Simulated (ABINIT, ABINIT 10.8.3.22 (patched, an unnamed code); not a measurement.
# Quasiparticle gap of KZnF3 (Pm-3m) in ABINIT

Aim: the G0W0 gap of KZnF3 (Pm-3m) on LDA, step by step.

Method: LDA and many-body steps on it, plane waves, in ABINIT 10.8.3.22 (patched build).

## (1) Set-up

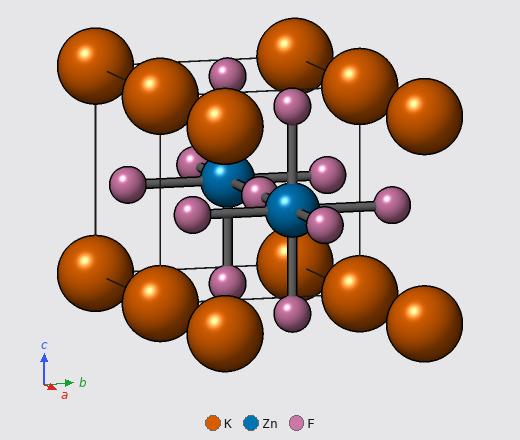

The starting structure, seen slightly off an axis (potassium orange, zinc blue, fluorine pink). 2×1×1 cells are drawn. Some periodic images of atoms are drawn too.

Structure file:

```cif
data_structure
_symmetry_space_group_name_H-M 'P 1'
_symmetry_Int_Tables_number 1
_cell_length_a 4.0500
_cell_length_b 4.0500
_cell_length_c 4.0500
_cell_angle_alpha 90.000
_cell_angle_beta 90.000
_cell_angle_gamma 90.000
_cell_volume 66.43
loop_
_atom_site_label
_atom_site_type_symbol
_atom_site_fract_x
_atom_site_fract_y
_atom_site_fract_z
_atom_site_occupancy
K1 K 0.00000 0.00000 0.00000 1
Zn2 Zn 0.50000 0.50000 0.50000 1
F3 F 0.50000 0.50000 0.00000 1
F4 F 0.00000 0.50000 0.50000 1
F5 F 0.50000 0.00000 0.50000 1
```

The cell and positions come from the Crystallography Open Database and are kept as given unless a step says otherwise.

## (2) Ground state

This step: ABINIT 10.8.3.22 (patched build); DFT, LDA, plane waves, norm-conserving pseudopotentials.

The ground-state density comes first.

The input, run.abi:

```
acell 3*1.0 Angstrom
rprim 
  4.050000000000 0.000000000000 0.000000000000
  0.000000000000 4.050000000000 0.000000000000
  0.000000000000 0.000000000000 4.050000000000
ntypat 3
znucl 19 30 9
natom 5
typat 1 2 3 3 3
xred 
  0.000000000000 0.000000000000 0.000000000000
  0.500000000000 0.500000000000 0.500000000000
  0.500000000000 0.500000000000 0.000000000000
  0.000000000000 0.500000000000 0.500000000000
  0.500000000000 0.000000000000 0.500000000000
pp_dirpath "pseudos"
pseudos "K.upf, Zn.upf, F.upf"
ecut 36
ngkpt 6 6 6
nshiftk 1
shiftk 0 0 0
kptopt 1
chksymbreak 0
nband 31
occopt 1
tolvrs 1e-10
nstep 60
prtwf 0
optforces 0
optstress 0
indata_prefix "in"
outdata_prefix "out"
tmpdata_prefix "tmp"
```

Run with:

```console
> abinit run.abi > log
```

Numbers of over 12 decimals in the logs are rounded to 6 here.

Output:

```text
.Version 10.8.3.22 of ABINIT. v10.8.2 released Aug 2026.

 Symmetries : space group Pm -3 m (#221); Bravais cP (primitive cubic)
================================================================================
 Values of the parameters that define the memory need of the present run
     intxc =       0    ionmov =       0      iscf =       7    lmnmax =       6
     lnmax =       6     mgfft =      45  mpssoang =       3    mqgrid =    3001
     natom =       5  nloc_mem =       1    nspden =       1   nspinor =       1
    nsppol =       1      nsym =      48    n1xccc =    2501    ntypat =       3
    occopt =       1   xclevel =       1
-    mband =          31        mffmem =           1         mkmem =          20
       mpw =        4653          nfft =       91125          nkpt =          20
================================================================================
  Rough estimation (10% accuracy) of disk space for files :
================================================================================

--------------------------------------------------------------------------------
------------- Echo of variables that govern the present computation ------------
--------------------------------------------------------------------------------
 -outvars: echo values of preprocessed input variables --------
            acell      1.8897261259E+00  1.8897261259E+00  1.8897261259E+00 Bohr

      chksymbreak           0
             ecut      3.60000000E+01 Hartree
-          fftalg         112

              ixc       -1012
              kpt      0.00000000E+00  0.00000000E+00  0.00000000E+00
                       1.66666667E-01  0.00000000E+00  0.00000000E+00
                       3.33333333E-01  0.00000000E+00  0.00000000E+00
                       5.00000000E-01  0.00000000E+00  0.00000000E+00
                       1.66666667E-01  1.66666667E-01  0.00000000E+00
                       3.33333333E-01  1.66666667E-01  0.00000000E+00
                       5.00000000E-01  1.66666667E-01  0.00000000E+00
                       3.33333333E-01  3.33333333E-01  0.00000000E+00
                       5.00000000E-01  3.33333333E-01  0.00000000E+00
   [... 9 further rows ...]
                       5.00000000E-01  5.00000000E-01  3.33333333E-01
                       5.00000000E-01  5.00000000E-01  5.00000000E-01
         kptrlatt        6    0    0      0    6    0      0    0    6
          kptrlen      4.59203449E+01
P           mkmem          20
            natom           5
            nband          31
            ngfft          45      45      45
             nkpt          20
            nstep          60
             nsym          48
           ntypat           3
              occ      2.000000  2.000000  2.000000  2.000000  2.000000  2.000000
                       2.000000  2.000000  2.000000  2.000000  2.000000  2.000000
                       2.000000  2.000000  2.000000  2.000000  2.000000  2.000000
                       2.000000  2.000000  2.000000  2.000000  2.000000  2.000000
                       2.000000  0.000000  0.000000  0.000000  0.000000  0.000000
                       0.000000
        optforces           0
        optstress           0
            prtwf           0
            rprim      4.0500000000E+00  0.0000000000E+00  0.0000000000E+00
[...]
spgroup         221

           tolvrs      1.00000000E-10

             xred      0.0000000000E+00  0.0000000000E+00  0.0000000000E+00
[...]
znucl       19.00000   30.00000    9.00000

================================================================================

 chkinp: Checking input parameters for consistency.

================================================================================
== DATASET  1 ==================================================================
-   mpi_nproc: 1, omp_nthreads: -1 (-1 if OMP is not activated)

--- !DatasetInfo
iteration_state: {dtset: 1, }
dimensions: {natom: 5, nkpt: 20, mband: 31, nsppol: 1, nspinor: 1, nspden: 1, mpw: 4653, }
cutoff_energies: {ecut:  36.0, pawecutdg:  -1.0, }
electrons: {nelect:   5.00000000E+01, charge:   0.00000000E+00, occopt:   1.00000000E+00, tsmear:   1.00000000E-02, }

 Real(R)+Recip(G) space primitive vectors, cartesian coordinates (Bohr,Bohr^-1):
 R(1)=  7.6533908  0.0000000  0.0000000  G(1)=  0.1306610  0.0000000  0.0000000
 R(2)=  0.0000000  7.6533908  0.0000000  G(2)=  0.0000000  0.1306610  0.0000000
 R(3)=  0.0000000  0.0000000  7.6533908  G(3)=  0.0000000  0.0000000  0.1306610
 Unit cell volume ucvol=  4.4829270E+02 bohr^3
 Angles (23,13,12)=  9.00000000E+01  9.00000000E+01  9.00000000E+01 degrees

 getcut: wavevector=  0.0000  0.0000  0.0000  ngfft=  45  45  45
         ecut(hartree)=     36.000   => boxcut(ratio)=   2.12854

--- Pseudopotential description ------------------------------------------------
- K Generated using ONCVPSP code by D. R. Hamann
- 19.00000   9.00000  180309                  znucl, zion, pspdat
12 -1012 2 -1 2170                            pspcod,pspxc,lmax,lloc,mmax
     nproj     2     2     2
  pspatm : epsatm=    8.21740868
         --- l  ekb(1:nproj) -->
[...]
pspatm: atomic psp has been read  and splines computed

- Zn Generated using ONCVPSP code by D. R. Hamann
- 30.00000  20.00000  180309                  znucl, zion, pspdat
12 -1012 2 -1 1296                            pspcod,pspxc,lmax,lloc,mmax
     nproj     2     2     2
  pspatm : epsatm=   26.73031766
         --- l  ekb(1:nproj) -->
[...]
pspatm: atomic psp has been read  and splines computed

- F Generated using ONCVPSP code by D. R. Hamann
-  9.00000   7.00000  201202                  znucl, zion, pspdat
12 -1012 2 -1 824                             pspcod,pspxc,lmax,lloc,mmax
     nproj     2     2     1
  pspatm : epsatm=    4.94580260
         --- l  ekb(1:nproj) -->
[...]
2   -2.364936
 pspatm: atomic psp has been read  and splines computed

   2.48925671E+03                                ecore*ucvol(ha*bohr**3)
--------------------------------------------------------------------------------

_setup2: Arith. and geom. avg. npw (full set) are    4622.745    4622.720

================================================================================

--- !BeginCycle
iteration_state: {dtset: 1, }
solver: {iscf: 7, nstep: 60, nline: 4, wfoptalg: 0, }
tolerances: {tolvrs: 1.00E-10, }

     iter   Etot(hartree)      deltaE(h)  residm     vres2
 ETOT  1  -310.53356137766    -3.105E+02 2.964E-01 4.027E+03
 ETOT  2  -311.77448811128    -1.241E+00 3.123E-02 4.410E+03
 ETOT  3  -312.71263083447    -9.381E-01 5.375E-02 6.258E+02
 ETOT  4  -312.75499574375    -4.236E-02 8.028E-03 3.443E+02
 ETOT  5  -312.77311291974    -1.812E-02 6.558E-03 1.655E+02
 ETOT  6  -312.78766854589    -1.456E-02 2.142E-03 4.398E+01
 ETOT  7  -312.79233177459    -4.663E-03 2.073E-03 7.373E-03
 ETOT  8  -312.79233805352    -6.279E-06 1.794E-03 5.824E-03
 ETOT  9  -312.79233856930    -5.158E-07 1.321E-03 1.160E-03
 ETOT 10  -312.79233871907    -1.498E-07 8.599E-04 1.954E-06
 ETOT 11  -312.79233871956    -4.929E-10 1.339E-03 1.889E-07
 ETOT 12  -312.79233871961    -4.798E-11 1.080E-03 5.063E-09
 ETOT 13  -312.79233871961     6.651E-12 7.781E-04 5.734E-11

 At SCF step   13       vres2   =  5.73E-11 < tolvrs=  1.00E-10 =>converged.

--- !ResultsGS
iteration_state: {dtset: 1, }
comment   : Summary of ground state results
lattice_vectors:
- [  7.6533908,   0.0000000,   0.0000000, ]
- [  0.0000000,   7.6533908,   0.0000000, ]
- [  0.0000000,   0.0000000,   7.6533908, ]
lattice_lengths: [   7.65339,    7.65339,    7.65339, ]
lattice_angles: [ 90.000,  90.000,  90.000, ] # degrees, (23, 13, 12)
lattice_volume:   4.4829270E+02
convergence: {deltae:  6.651E-12, res2:  5.734E-11, residm:  7.781E-04, diffor:  0.000E+00, }
etotal    :  -3.12792339E+02
entropy   :   0.00000000E+00
fermie    :   5.79883345E-02
cartesian_stress_tensor: null
pressure_GPa: null
xred      :
- [  0.0000E+00,   0.0000E+00,   0.0000E+00,  K]
- [  5.0000E-01,   5.0000E-01,   5.0000E-01, Zn]
- [  5.0000E-01,   5.0000E-01,   0.0000E+00,  F]
- [  0.0000E+00,   5.0000E-01,   5.0000E-01,  F]
- [  5.0000E-01,   0.0000E+00,   5.0000E-01,  F]
cartesian_forces: null
force_length_stats: {min: null, max: null, mean: null, }

 Integrated electronic density in atomic spheres:
 ------------------------------------------------
 Atom  Sphere_radius  Integrated_density
[...]
================================================================================

 ----iterations are completed or convergence reached----

 Mean square residual over all n,k,spin=   39.557E-07; max=  77.810E-05
 reduced coordinates (array xred) for    5 atoms
       0.000000000000      0.000000000000      0.000000000000
       0.500000000000      0.500000000000      0.500000000000
       0.500000000000      0.500000000000      0.000000000000
       0.000000000000      0.500000000000      0.500000000000
       0.500000000000      0.000000000000      0.500000000000
 rms dE/dt=  0.0000E+00; max dE/dt=  0.0000E+00; dE/dt below (all hartree)
    1       0.000000000000      0.000000000000      0.000000000000
    2       0.000000000000      0.000000000000      0.000000000000
    3       0.000000000000      0.000000000000      0.000000000000
    4       0.000000000000      0.000000000000      0.000000000000
    5       0.000000000000      0.000000000000      0.000000000000

 cartesian coordinates (angstrom) at end:
    1      0.000000     0.000000     0.000000
    2      2.025000     2.025000     2.025000
    3      2.025000     2.025000     0.000000
    4      0.000000     2.025000     2.025000
    5      2.025000     0.000000     2.025000
 length scales=  1.889726125908  1.889726125908  1.889726125908 bohr
              =  1.000000000000  1.000000000000  1.000000000000 angstroms
 prteigrs : about to open file out_EIG
 Fermi (or HOMO) energy (hartree) =   0.05799   Average Vxc (hartree)=  -0.39668
 Eigenvalues (hartree) for nkpt=  20  k points:
 kpt#   1, nband= 31, wtk=  0.00463, kpt=  0.0000  0.0000  0.0000 (reduced coord)
  -4.41030   -2.74294   -2.74294   -2.74294   -0.91364   -0.71437   -0.68987   -0.68987
  -0.31435   -0.31435   -0.31435   -0.09118   -0.09118   -0.09118   -0.07225   -0.07225
  -0.07225   -0.05912   -0.05912   -0.01185   -0.01185   -0.01185   -0.00439   -0.00439
  -0.00439    0.19528    0.37504    0.37504    0.39610    0.46386    0.46386
 prteigrs : prtvol=0 or 1, do not print more k-points.

--- !EnergyTerms
iteration_state     : {dtset: 1, }
comment             : Components of total free energy in Hartree
kinetic             :  1.51372383152332E+02
hartree             :  1.22547538114094E+02
xc                  : -4.46668779229068E+01
Ewald energy        : -1.66106594764078E+02
psp_core            :  5.55274863810579E+00
local_psp           : -3.29276909130705E+02
non_local_psp       : -5.22146268064481E+01
total_energy        : -3.12792338719606E+02
total_energy_eV     : -8.51151314368291E+03
band_energy         : -3.45539911517828E+01

== END DATASET(S) ==============================================================
================================================================================

 -outvars: echo values of variables after computation  --------
           etotal     -3.1279233872E+02
            nband          31
             nkpt          20
          spgroup         221
 [... the other variables as echoed above ...]

 Calculation completed.
```

Wall time 2.3 min (1 MPI rank of Arm Neoverse V1, shared host); peak memory 0.11 GiB.

This step gave:

```
total energy               : -8511.5131 eV
gap                        : 3.736 eV
k of the valence top       : 0.5, 0.5, 0.5
k of the conduction bottom : 0, 0, 0
least direct gap           : 5.433 eV
```

The gap is indirect, with the least direct gap 1.70 eV higher.

(Continued in part 2 of 3.)

[Paths, hosts, dates, memory and timing lines, banners, echoed tables and standing remarks are left out of the program output.]

[Logs are printed without paths, hosts, clocks, repeated set-up lines and the standing remarks that a program may print on its own settings, such as how far it seeks lower states.]

[Runs of the session that timed out or met a known fault of the program may be left out.]

[Hosts, paths, dates, database ids (printed as entryN), source tags and the programs' standing remarks are cut or masked in the printed files.]

[G0W0 gaps are taken among the corrected bands and points alone; a level outside them can change the order at an edge.]

[Where the unnamed code stands beside ABINIT at settings called matched, ABINIT's density can come from a denser mesh and the files from another edition; pairs whose starting gaps differed by over 0.03 eV were left out, so agreement reads better than it is.]
